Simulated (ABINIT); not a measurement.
WS2 (Tungstenite), treated twice.

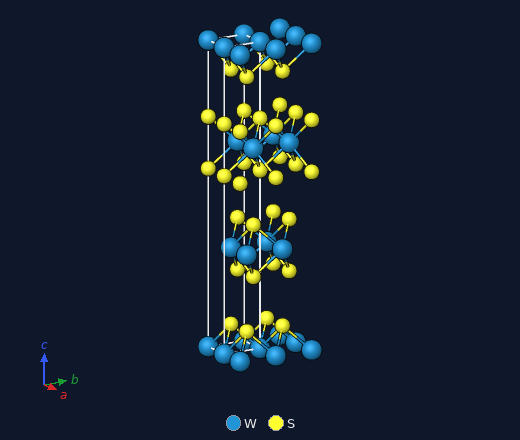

The structure (tungsten blue, sulfur yellow). Bonds to atoms that aren't drawn are left out. 2×2×1 conventional cells are drawn. Some periodic images of atoms are drawn too.

Symmetry: R3m, No. 160, trigonal system. The conventional cell has a = 3.158 Å, b = 3.158 Å, c = 18.490 Å, α = 90.00°, β = 90.00°, γ = 120.00°. W has 6 S at 2.39 to 2.42 Å nearest. S has 3 W at 2.39 Å nearest. Nearest to S lie 3 W at 2.42 Å. Farther neighbours and most contacts between anions are not listed.

```
W S
1.0
     1.57900    0.91164    6.16333
    -1.57900    0.91164    6.16333
     0.00000   -1.82327    6.16333
W S
1 2
Direct
  0.00000 0.00000 0.00000
  0.24970 0.24970 0.24970
  0.41900 0.41900 0.41900
```

The cell and positions come from the Crystallography Open Database and are kept as given unless a step says otherwise. Spin-orbit coupling is left out unless a run names it.

The first (ABINIT, G0W0 on LDA, norm-conserving files, 4×4×4 mesh, 196 bands, screening to 179.6 eV, Godby-Needs plasmon pole) moved the gap on the mesh from 1.30 eV to 1.87 eV.

What gap does the second give (ABINIT, G0W0 on LDA, norm-conserving files, 4×4×4 mesh, 196 bands, screening to 179.6 eV, contour deformation)?

1.86 eV, that is −0.01 eV from the first. These two treatments agree here; that need not hold for other pole counts or grids.

A denser mesh or path gives a starting gap of 0.94 eV: the GW mesh misses a band edge, so its gaps are not the fundamental one.

The many-body steps are scalar-relativistic: spin-orbit coupling is not in them.

Measured cost of this study's runs, whether or not they are used above (ABINIT, LDA, WS2, 3 atoms, cutoff 29 Ha), all on 8 MPI ranks of Arm Neoverse V2, shared host:

| run | k-mesh | bands | screening cutoff | frequencies | wall time |
| --- | --- | --- | --- | --- | --- |
| SCF | 8×8×8 | – | – | – | 36 s |
| states at fixed density | 4×4×4 | 204 | – | – | 36 s |
| screening | 4×4×4 | 196 | 6.6 Ha | plasmon pole | 3.2 min |
| G0W0 self-energy | 4×4×4 | 196 | 6.6 Ha | plasmon pole | 8.2 min |
| screening | 4×4×4 | 196 | 6.6 Ha | – | 8.8 min |
| G0W0 self-energy | 4×4×4 | 196 | 6.6 Ha | contour deformation | 5.4 min |

Each time is that of one step. Some steps read the files of earlier runs, which need not all be listed here.

[Paths, hosts, dates, memory and timing lines, banners, echoed tables and standing remarks are left out of the program output.]

[Logs are printed without paths, hosts, clocks, repeated set-up lines and the standing remarks that a program may print on its own settings, such as how far it seeks lower states.]

[Runs of the session that timed out or met a known fault of the program may be left out.]

[Hosts, paths, dates, database ids (printed as entryN), source tags and the programs' standing remarks are cut or masked in the printed files.]

[G0W0 gaps are taken among the corrected bands and points alone; a level outside them can change the order at an edge.]

[Where the unnamed code stands beside ABINIT at settings called matched, ABINIT's density can come from a denser mesh and the files from another edition; pairs whose starting gaps differed by over 0.03 eV were left out, so agreement reads better than it is.]
